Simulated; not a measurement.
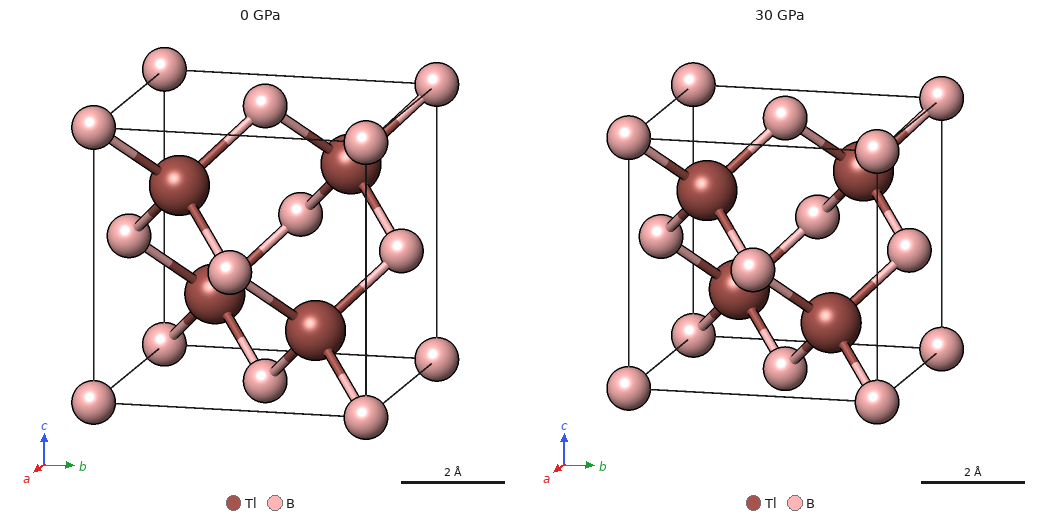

TlB, zinc blende type, space group F-43m (No. 216), relaxed (cell and atoms) under a series of hydrostatic pressures; the conventional cell is drawn at the lowest and the highest, to one scale (sticks follow a distance rule). The start was a cell made by a generator, which needn't be a real form of the compound.

Alike in all runs: unnamed code; functional PBE; potentials built-in PAW; cutoff 420 eV; k mesh 8 × 8 × 8 on the run's cell of 2 atoms; occupations fermi-dirac, width 0.05 eV; no spin polarisation; no spin-orbit coupling.

```tsv
pressure (GPa)	volume (Å³/atom)	a (Å)
0.0	20.616	5.484
2.0	19.907	5.420
5.0	?	?
10.0	18.042	5.246
20.0	16.633	5.105
30.0	15.624	5.000
```

Question: Fit a third-order Birch-Murnaghan equation to the rows given and use it to fill in the volume that is left out.

Answer: The fit gives V0 = 20.60 Å³/atom, B0 = 55 GPa and B0′ = 4.9, which puts the volume at 5.0 GPa at 19.10 Å³/atom. The run gave volume 19.062 Å³/atom; a 5.343 Å.

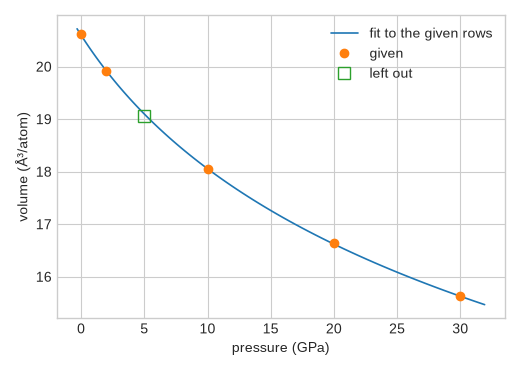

Volume against pressure, with the fit. The structure was kept in its own symmetry, so a change to another phase within this range wouldn't be seen.

Caveat: the plane-wave basis is chosen anew once the cell has moved, so the energies of steps on either side of that aren't comparable; spin-orbit coupling is left out, which matters for Tl, in volumes and forces too.

Cost: 6 timed runs behind this (PBE cell relaxation; inputs of 2 atoms) took 6.5 to 8.4 s of wall time each (median 7.6 s), on 2 threads of Arm Neoverse V2. Launch command: `dft run input.yaml --threads 2 --pin off --max-ram 5632MiB --backend cpu --events-out ev --progress --plain --runs-dir out`. The hosts were shared, and the program was a development build.
